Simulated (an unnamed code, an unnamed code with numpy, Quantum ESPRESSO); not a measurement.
## KI: Seebeck coefficient, 600 K against p-type doping, fitted and tested on a withheld row

System: KI, 1 K and 1 I in the cell, space group Pm-3m. Cell as run: a = 4.121, b = 4.121, c = 4.121 Å, angles 90.0, 90.0, 90.0°, 2 atoms.

Method: DFT LDA, scalar-relativistic, plane waves, PseudoDojo norm-conserving pseudopotentials (Quantum ESPRESSO 7.5 and the unnamed code). Semilocal functionals usually give gaps that are too small, and light masses that are too light along with them. Spin–orbit coupling is left out, which can shift and split bands of the heavier elements.

Boltzmann transport in rigid bands with a constant relaxation time, without phonon drag. Mean of the diagonal.

Results; the value marked ? is withheld:

| p-type doping (cm⁻³) | Seebeck coefficient, 600 K (μV/K) |
| --- | --- |
| 1.000e17 | 906.2 |
| 1.000e18 | 707.8 |
| 3.000e18 | 613.2 |
| 1.000e19 | 509.8 |
| 3.000e19 | 416.0 |
| 1.000e20 | ? |
| 3.000e20 | 228.2 |
| 1.000e21 | 147.8 |

**Question.** What Seebeck coefficient, 600 K should the row at p-type doping = 1.000e20 cm⁻³ hold? Fit a suitable law to the other rows.

**Law.** For a non-degenerate semiconductor the Seebeck coefficient moves by (k/e) ln 10 = 198 μV/K for each decade of carriers, a straight line in log10 n. Only rows with |S| over 200 μV/K (a picked bound, near the onset of degeneracy) and past any maximum of |S| are used. In symbols, S = c0 + c1 log10 n, with Seebeck coefficient, 600 K in μV/K.

**Fit.** Least squares on 6 rows: the means are 18.7385 for log10 n and 563.533 for the value; the sums about the means are Sxx = 7.27229 and Sxy = -1421.24. So c1 = Sxy/Sxx = -195.432 and c0 = 563.533 − c1 × 18.7385 = 4225.63.

| p-type doping (cm⁻³) | log10 n | computed | fit | computed − fit |
| --- | --- | --- | --- | --- |
| 1.000e17 | 17 | 906.2 | 903.29 | 2.91 |
| 1.000e18 | 18 | 707.8 | 707.85 | -0.05 |
| 3.000e18 | 18.477 | 613.2 | 614.63 | -1.43 |
| 1.000e19 | 19 | 509.8 | 512.42 | -2.62 |
| 3.000e19 | 19.477 | 416.0 | 419.20 | -3.20 |
| 3.000e20 | 20.477 | 228.2 | 223.77 | 4.43 |

The slope is -195 μV/K a decade, 99 % of the non-degenerate 198.

**Prediction.** At p-type doping = 1.000e20 cm⁻³, log10 n = 20, so the law predicts 316.99 μV/K. The computed value is 315.1 μV/K, 1.89 below the prediction (0.6 % of it). The row lies between fitted rows, so this is an interpolation. The miss is smaller than the rms residual of the fit, 2.81.

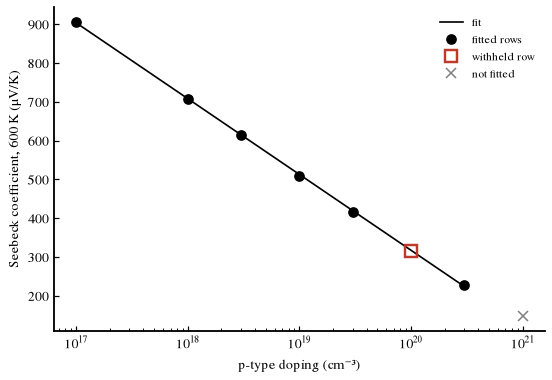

The rows, the fitted law and the withheld row.

Wall times in the study that this comes from, which may hold more runs than are used here (unnamed code, LDA, KI, 2 atoms, cutoff 979.6 eV), all on 4 threads of Arm Neoverse V1, shared host:

| run | k-mesh | dense mesh | wall time |
| --- | --- | --- | --- |
| SCF | 4×4×4 | – | 0.93 s |
| SCF | 6×6×6 | – | 1.9 s |
| SCF, dense-mesh levels and bands, from a saved state | 6×6×6 | 16×16×16 | 9.2 s |
| SCF and states at listed k-points, from a saved state | 6×6×6 | – | 8.2 s |

[Hosts, paths, dates, database ids (printed as entryN), source tags and the programs' standing remarks are cut or masked in the printed files.]
